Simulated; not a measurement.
# Cr on the P site in KPF₆: how the atoms around it move

Cr on the P site in KPF₆, a crystal with space group R3̄: charge state −2, in a supercell of 64 atoms whose total spin moment was set to 3 μB. The atoms were relaxed with PBEsol.

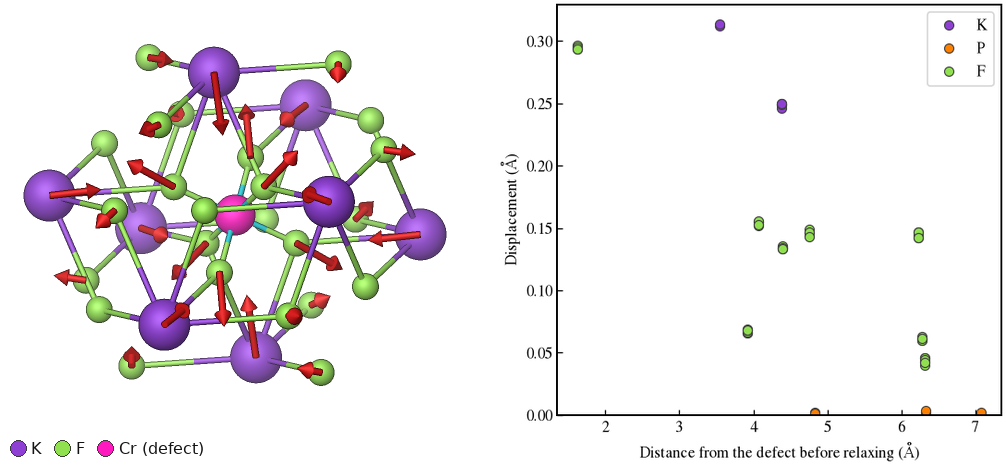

Left: the surroundings of the defect before relaxing, with arrows 5 times as long as the displacements. Right: how far each other atom moves.

The nearest neighbours of the Cr atom are six F. Their distance from it grows from 1.63 to 1.91 Å on average. The largest displacement of another atom is 0.31 Å; beyond 4.8 Å, half the shortest distance between a defect and its periodic image, no atom moves by more than 0.15 Å.

The run (relaxation of atoms, PBEsol, spin-polarised, K8CrP7F48, 64 atoms, charge -2, k-mesh 1×1×1, cutoff 420 eV) took 4.9 min on 4 threads of Arm Neoverse V1, shared host.
